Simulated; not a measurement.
**Single-point calculation, with input and output: Ti**

System: Ti (Fm-3m, 2 atoms in the cell).
Method: DFT, RPBE, plane waves, PAW, Ueff = 2 eV on Ti d, no spin polarisation.

The structure derives from an entry of the Crystallography Open Database.

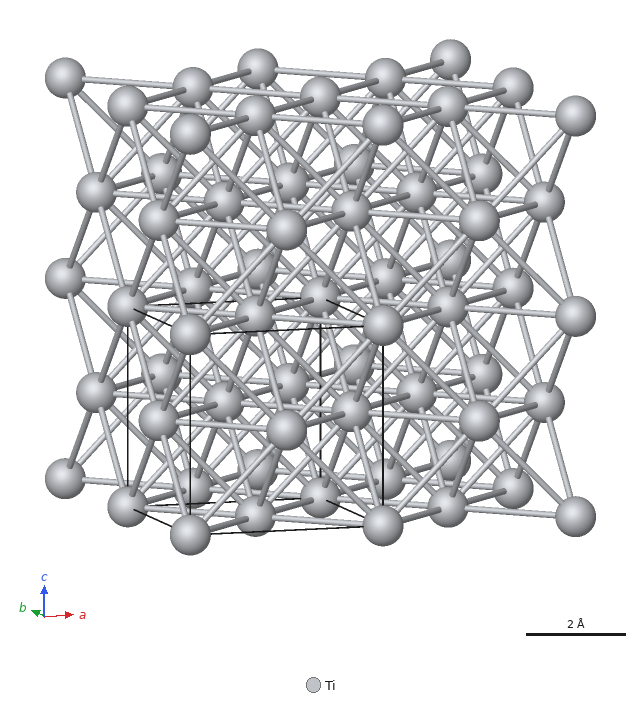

The structure as given in the input (ball-and-stick view of the cell 2 times as large as that of the calculation, set on its symmetry axes, repeated 2 × 2 × 2, seen slightly off an axis).

Input
```yaml
crystal:
  lattice:
    - [2.0560175227, 2.0560175227, 0.0]
    - [-2.0560175227, 2.0560175227, 0.0]
    - [0.0, 0.0, 4.1120350454]
  atoms:
    - { symbol: Ti, position: [0.0, 0.0, 0.0] }
    - { symbol: Ti, position: [0.5, 0.5, 0.5] }
kpoints:
  mp_grid: { grid: [18, 18, 12] }
hamiltonian:
  xc: rpbe
  hubbard: { sites: [{ species: Ti, l: d, u_eff: 2.0 }], double_counting: fll }
scf:
  occupations: { method: gaussian, width: 0.1 }
output:
  forces: true
  eigenvalues: true
  stress: true
```

Launch command:
```bash
dft run input.yaml --threads 1 --pin off --max-ram 2560MiB --backend cpu --events-out ev --progress --plain --runs-dir out
```

The program's output
```
Ti: projections on atomic orbitals take those of the free atom [Ne] 3s2 3p6 3d2 4s2, of charge +0.00 (hamiltonian.pseudopotentials.projection_atoms); the dataset's partial waves leave at most 4.1e-7 of an orbital's norm unspanned inside its sphere
Engine: dft, x86_64-unknown-linux-gnu
Pseudopotentials: kind: paw
Pseudopotential: Ti, paw, valence charge 12, recommended cutoff 420 eV (normal), Ti.paw
Functional definition: RPBE
  parameter kappa = 0.804
  parameter beta = 0.06672455060314922
  exchange = rpbe_x(kappa = kappa, mu = beta*pi^2/3)
  correlation = pbe_c(beta = beta)
Crystal: 2 atoms, lattice volume = 34.765 Å³
Basis set: ecut = 420 eV, 673 PW (Γ), exchange–correlation on 40×40×60 points (8 copies of the dense FFT grid, shifted against one another)
Bands: 16, of which v1, the nominal top of the filled ones, is band 12 counted from 1 (11 counted from 0)
Symmetry: 32 space group operations
Space group: Fm-3m (ITA 225), of the structure as read, at distance tolerance 3.3e-5 Å
k-points: 385 of 3888
Non-local potential: Ti, projectors of the file, l = 0: 3, l = 1: 2, l = 2: 3, l = 3: 1
PAW form: soft (Blöchl's): semilocal exchange-correlation on the pseudo side does not see the compensation charge
PAW frozen core: Ti, regenerated for the run's functional, and the local potential with it (the file was generated under x = pbe(κ = 0.804, μ = 0.2195149727645171), c = pbe(β = 0.06672455060314922))
PAW one-centre angular grid: Ti, 590 points (default); XC on 64 Gauss nodes
Initial density: superposition of atomic densities (chi_scale 0.1, normalization cell)
Initial wavefunctions: pseudopotential atomic-orbital guess
Functional: x = rpbe, c = pbe(β = 0.06672455060314922)
SCF iter   1: F=—  HF=-5004.080236 eV  |F-HF|=—  |Δ(HF+E_count)|=         —  Δρ=6.46e-2  dr2=1.56e0  ethr=3.10e-3  ⟨swp⟩=3.7  Hψ=24614  notcnv=0
preconditioner: auto → none  [metal: Δε(μ)=0.005 eV  Ē_g=3.234 eV  σ=0.100 eV  W_gap=0.03  n_scr=6 (ndim 8)  ℏωp=17.8 eV  f_vac=0.000  D(μ)=2.69/eV (n_scr^D=28)  sad-step TF]
SCF iter   2: F=—  HF=-5003.765909 eV  |F-HF|=—  |Δ(HF+E_count)|=   3.14e-1  Δρ=2.45e-2  dr2=2.14e-1  ethr=3.10e-3  ⟨swp⟩=3.0  Hψ=15331  notcnv=0  defer=32
SCF iter   3: F=—  HF=-5003.786258 eV  |F-HF|=—  |Δ(HF+E_count)|=   2.03e-2  Δρ=4.87e-3  dr2=3.15e-3  ethr=8.93e-4  ⟨swp⟩=2.1  Hψ=9057  notcnv=0  defer=32
SCF iter   4: F=—  HF=-5003.795755 eV  |F-HF|=—  |Δ(HF+E_count)|=   9.50e-3  Δρ=6.79e-4  dr2=6.03e-5  ethr=1.31e-5  ⟨swp⟩=2.0  Hψ=12952  notcnv=0  defer=18
SCF iter   5: F=—  HF=-5003.795904 eV  |F-HF|=—  |Δ(HF+E_count)|=   1.50e-4  Δρ=1.69e-4  dr2=8.59e-6  ethr=2.51e-7  ⟨swp⟩=2.9  Hψ=10706  notcnv=0  defer=18
SCF iter   6: F=—  HF=-5003.795905 eV  |F-HF|=—  |Δ(HF+E_count)|=   4.11e-7  Δρ=4.69e-5  dr2=7.61e-7  ethr=3.58e-8  ⟨swp⟩=3.0  Hψ=11110  notcnv=0  defer=18
SCF iter   7: F=-5003.795905 eV  HF=-5003.795905 eV  |F-HF|=1.48e-9  |Δ(HF+E_count)|=   1.85e-7  Δρ=2.14e-6  dr2=3.94e-10  ethr=4.17e-10  ⟨swp⟩=5.2  Hψ=26100  notcnv=0
SCF 1 converged in 7 iterations: F = -5003.795905 eV  dr2 = 3.94e-10
  greatest PAW one-centre occupation: 0.999 electrons in one spin orbital (limit 2), on the Ti atom at site 1 (counted from 0), in its partial waves of l = 0
```

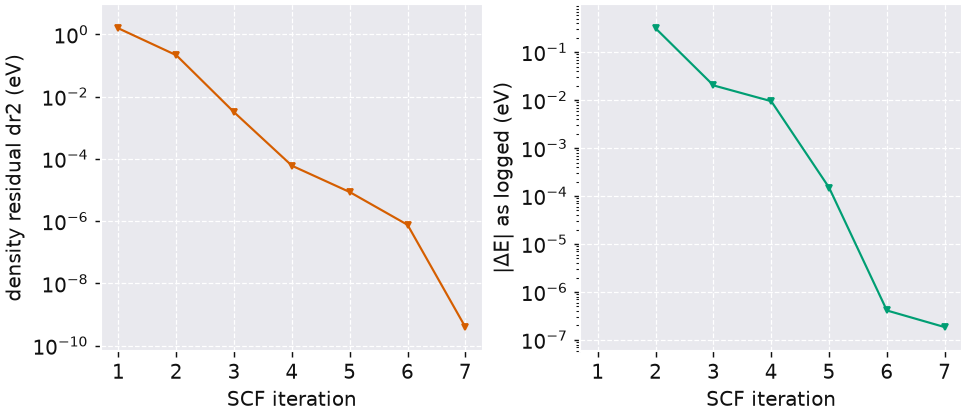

Convergence of the self-consistent field: density residual dr2 and size of the energy change against the SCF iteration. The residual falls at every step.

```
SCF converged after 7 iterations
Free energy (F): -5003.795905 eV
Harris-Foulkes:  -5003.795905 eV  (|F-HF|=1.48e-9)
Internal energy: -5003.779267 eV  (E = F + TS)
E sigma→0 (E₀):  -5003.787586 eV
Entropy (-TS):   -0.016637 eV (-8.319 meV/atom)
Fermi energy:    13.595450 eV
--- Per-component energies (eV) ---
  E_band       = -314.121439
  E_kinetic    = 544.281191
  E_local      = -1619.454249  (includes V_loc(G=0)·N_el)
  E_nonlocal   = 12.952908
  E_hartree    = 664.761127
  E_xc         = -195.420866
  E_vxc        = -243.950714  (∫ρ·V_xc dr)
  E_hubbard    = 4.129483  (on-site DFT+U / exact-exchange correction)
  E_vhub       = 2.341481  (the Hubbard potential's part of the band-sum identity)
  E_paw        = -2102.946206  (= ΣΔE_a)
  E_vpaw       = -339.814305  (= ΣTr[D̂ρ^β])
  E_aug_tail   = 0.000218  (compensation charges beyond the density's cutoff)
  E_ewald      = -2311.978334
  E_core_change = -0.104540  (= ΣΔE_core)
  E_smearing   = -0.016637  (= −TS)
  E_closure    = 0.000000  (closes the sum)
  Σ components = -5003.795905   (vs F -5003.795905, Δ=0.00e0)
--- Forces (eV/Å), atoms counted from 1 ---
  atom   1  Ti    -0.00000000     0.00000000     0.00000000
  atom   2  Ti    -0.00000000     0.00000000     0.00000000
  max |Σ_I F_I| component: 2.97e-29 eV/Å
--- Stress (GPa, compression-positive) ---
        6.554649       0.000000       0.000000
        0.000000       6.554649       0.000000
        0.000000       0.000000       6.597076
  P = ⅓ Tr σ = 6.5688 GPa (65.688 kbar)
--- Band table (eV; the first three rows and the last of 385) ---
  k-point 0: bands = ["-43.6199", "-43.4564", "-20.0306", "-19.6503", "-19.6503", "-19.4196", "-19.4196", "-19.4187", "7.2720", "11.2268", "11.9164", "14.4751", "14.4751", "14.4755", "16.1477", "16.2818"]
  k-point 1: bands = ["-43.6172", "-43.4591", "-20.0210", "-19.6464", "-19.6464", "-19.4301", "-19.4236", "-19.4236", "7.3468", "11.2224", "11.9513", "14.4191", "14.5079", "14.5079", "15.9622", "16.2291"]
  k-point 2: bands = ["-43.6093", "-43.4671", "-19.9928", "-19.6349", "-19.6349", "-19.4632", "-19.4352", "-19.4352", "7.5684", "11.1874", "12.0549", "14.2574", "14.6059", "14.6059", "15.5144", "16.0733"]
  k-point 384: bands = ["-43.4599", "-43.4599", "-19.8409", "-19.8409", "-19.8409", "-19.8409", "-19.6557", "-19.6557", "12.2832", "12.2832", "13.2177", "13.2177", "13.2177", "13.2177", "15.8995", "15.8995"]
Occupation matrices written to [file]
```

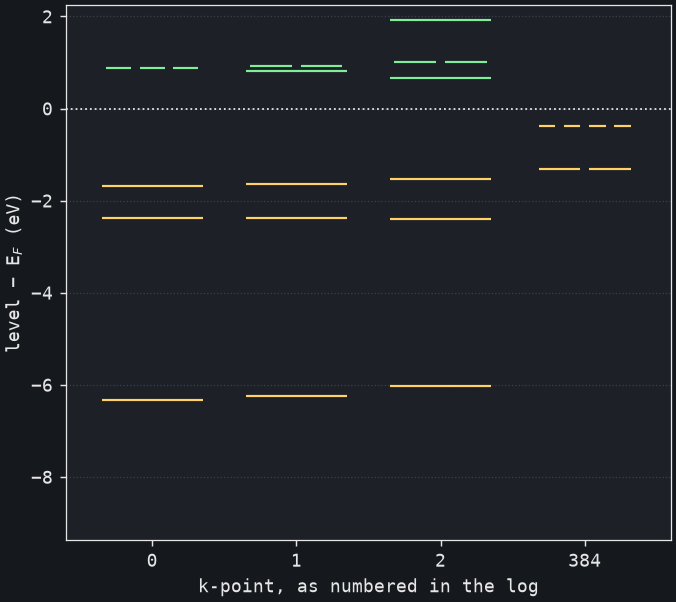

Kohn–Sham levels near the Fermi level (dotted) at the few k-points that the log prints; levels within 0.02 eV of each other stand side by side. The system is metallic on the full mesh.

Summary

| quantity | value |
| --- | --- |
| outcome | converged |
| space group (tolerance 0.01 Å) | Fm-3m (225) |
| electrons treated | 24 |
| free energy | −5003.7959 eV |
| Fermi energy | 13.595 eV |
| gap on the k-point mesh | none (metallic) |
| pressure | 6.57 GPa |
| largest force (length of the vector) | under 0.001 eV/Å |
| hardware | 1 thread of Intel Xeon (Sapphire Rapids), 64 GiB of memory available, shared host |
| wall time | 12 s |
| peak memory | 0.61 GiB |

Remarks

Settings chosen away from the usual ones: hamiltonian.xc set to rpbe (from pbe); hamiltonian.hubbard set to {"sites": [{"species": "Ti", "l": "d", "u_eff": 2.0}], "double_counting": "fll"}; basis.ecutwfc removed. The cell is under a pressure of 6.6 GPa at this level, so it is not at its equilibrium volume.
